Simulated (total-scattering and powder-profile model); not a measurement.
# Thermal motion in the pair distribution function of Al₂ZnS₄

Al₂ZnS₄ (space group R3̄m, No. 166), with a = 3.696 Å and c = 36.581 Å (computed by DFT). G(r) was computed for neutrons from the same positions with three strengths of thermal motion, and cut at Q = 25 Å⁻¹.

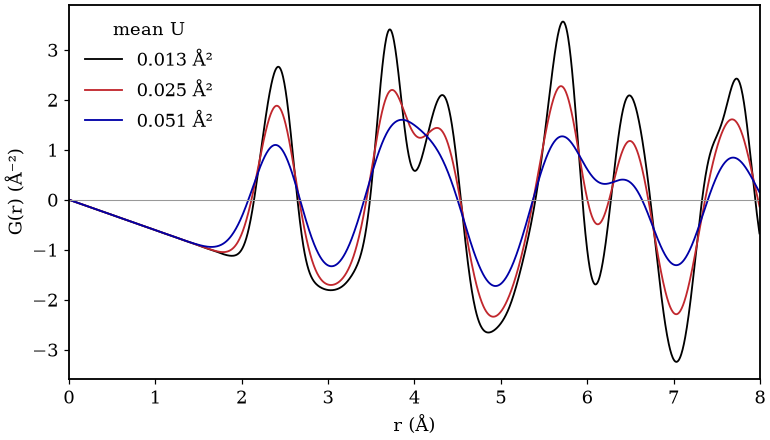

The highest peak shown, at 5.72 Å, sinks from 3.6 to 1.3 Å⁻² as the mean square displacement of the atoms (along one direction) goes from 0.013 to 0.051 Å². A pair's distance spreads by the displacements of both atoms, so its peak has the variance Uᵢ + Uⱼ; the number of pairs, and with it the area, stays. The model lets near neighbours move partly together, which keeps the first peaks sharper than the far ones. Whether Al₂ZnS₄ takes this structure at room conditions isn't tested here.
